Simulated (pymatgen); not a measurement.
# TiSi₂ in two crystal structures

TiSi₂ is shown here in two structures: orthorhombic Cmcm with a = 3.530 Å, b = 13.519 Å and c = 3.565 Å, and orthorhombic Immm with a = 2.946 Å, b = 3.424 Å and c = 8.424 Å; both cells were computed by DFT. Both are simulations from the crystal structure: Mo Kα₁ radiation (0.7093 Å), from 1° to 25°, kinematic theory, B factors of 1.4 to 1.6 Å². Lines under 1 % of the strongest are left out.

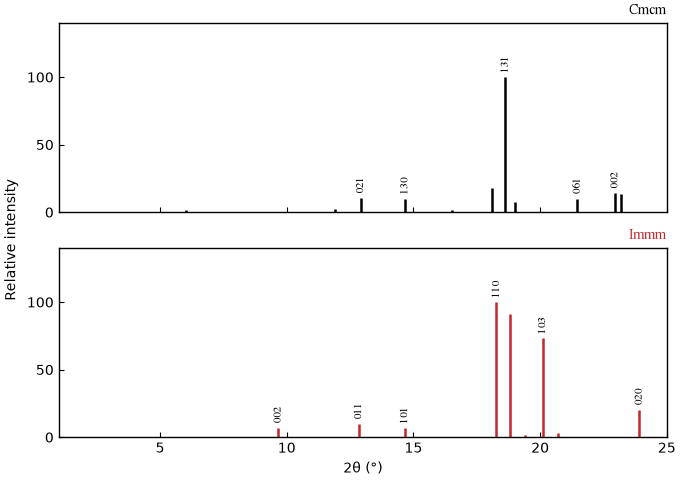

A line at 20.10° (73 %) points to Immm: Cmcm has none within 0.6° of it. Both take about 14.2 Å³ an atom, so the density would hardly tell them apart. The simulation doesn't tell which of the two is stable.

Wall times of the underlying runs (pymatgen, X-ray powder pattern, TiSi2): 2 runs, 1.9 s each, on 1 thread of Arm Neoverse N1, shared host.
